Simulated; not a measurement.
# Ionisation of C⁺: one atom, several choices of exchange strength α

Aim: the ionisation energy of C⁺ ([He] 2s2 2p1) to C²⁺ ([He] 2s2) for each choice of exchange strength α, and which comes nearest the tabulated value.

Method: non-relativistic Kohn-Sham, spin-unpolarised, spherical densities, point nucleus. Code: a radial shooting solver on a logarithmic mesh, Libxc functionals.

## (1) What is computed

| Item | Value |
| --- | --- |
| element | carbon (Z = 6) |
| charge | +1 |
| electrons | 5 |
| configuration | [He] 2s2 2p1 |
| ion | C²⁺, [He] 2s2 |
| choices | α = 0.667; α = 0.747; α = 0.798; α = 0.891; α = 0.922; α = 1.009 |

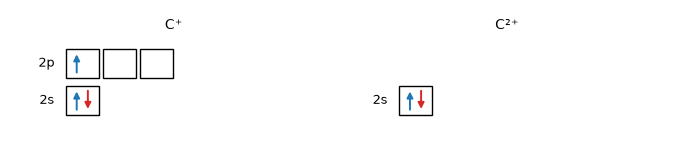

The shells outside the core, filled by Hund's rule for the drawing.

## (2) α = 0.667: C⁺

Input:

```text
Z 6
configuration [He] 2s2 2p1
relativity non-relativistic
functional xalpha 0.667
spin unpolarised
nucleus point
```

## (3) α = 0.667: C²⁺

Input:

```text
Z 6
configuration [He] 2s2
relativity non-relativistic
functional xalpha 0.667
spin unpolarised
nucleus point
```

## (4) α = 0.747: C⁺

Input:

```text
Z 6
configuration [He] 2s2 2p1
relativity non-relativistic
functional xalpha 0.747
spin unpolarised
nucleus point
```

## (5) α = 0.747: C²⁺

Input:

```text
Z 6
configuration [He] 2s2
relativity non-relativistic
functional xalpha 0.747
spin unpolarised
nucleus point
```

## (6) α = 0.798: C⁺

Input:

```text
Z 6
configuration [He] 2s2 2p1
relativity non-relativistic
functional xalpha 0.798
spin unpolarised
nucleus point
```

## (7) α = 0.798: C²⁺

Input:

```text
Z 6
configuration [He] 2s2
relativity non-relativistic
functional xalpha 0.798
spin unpolarised
nucleus point
```

## (8) α = 0.891: C⁺

Input:

```text
Z 6
configuration [He] 2s2 2p1
relativity non-relativistic
functional xalpha 0.891
spin unpolarised
nucleus point
```

## (9) α = 0.891: C²⁺

Input:

```text
Z 6
configuration [He] 2s2
relativity non-relativistic
functional xalpha 0.891
spin unpolarised
nucleus point
```

## (10) α = 0.922: C⁺

Input:

```text
Z 6
configuration [He] 2s2 2p1
relativity non-relativistic
functional xalpha 0.922
spin unpolarised
nucleus point
```

## (11) α = 0.922: C²⁺

Input:

```text
Z 6
configuration [He] 2s2
relativity non-relativistic
functional xalpha 0.922
spin unpolarised
nucleus point
```

## (12) α = 1.009: C⁺

Input:

```text
Z 6
configuration [He] 2s2 2p1
relativity non-relativistic
functional xalpha 1.009
spin unpolarised
nucleus point
```

## (13) α = 1.009: C²⁺

Input:

```text
Z 6
configuration [He] 2s2
relativity non-relativistic
functional xalpha 1.009
spin unpolarised
nucleus point
```

Before running it: what results should come out? Wanted: for each run, exchange strength α; E(C⁺); Δ-SCF; −ε(HOMO); <r> HOMO; error.

As calculated:

```csv
exchange strength α,E(C⁺) (hartree),Δ-SCF (eV),−ε(HOMO) (eV),<r> HOMO (bohr),error (eV)
α = 0.667,-36.69762,22.862,15.785,1.521,-1.52
α = 0.747,-37.18790,23.998,16.822,1.488,-0.39
α = 0.798,-37.50271,24.737,17.499,1.467,+0.35
α = 0.891,-38.08128,26.112,18.767,1.432,+1.73
α = 0.922,-38.27544,26.579,19.199,1.421,+2.20
α = 1.009,-38.82378,27.910,20.436,1.391,+3.53
```

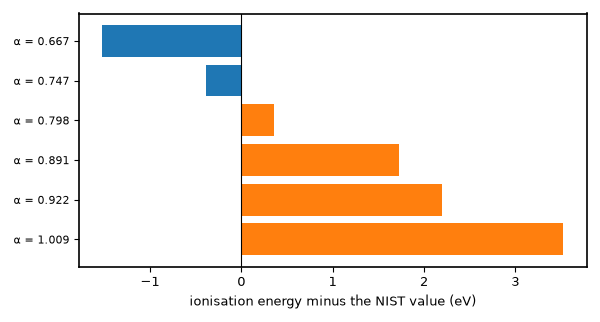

Each choice against the tabulated value.

In words: The NIST Atomic Spectra Database lists 24.383 eV (measured). Nearest is α = 0.798 (+0.35 eV off), farthest α = 1.009 (+3.53 eV). The ionisation energies span 5.05 eV, the total energies of C⁺ 57.9 eV: most of the change in the total cancels in the difference. α = 2/3 is LDA exchange; there is no correlation term. The tabulated value is met near α = 0.77. Spin polarisation and multiplet splitting are left out, so open shells lie too high by an amount that depends on their filling.

**Sources of the measured values.**

NIST Atomic Spectra Database reports: ionisation energy of C⁺ 24.3831 eV.

Timing: 12 timed runs behind this took 0.02 to 0.04 s of wall time each (median 0.03 s), on one thread (processor not recorded).
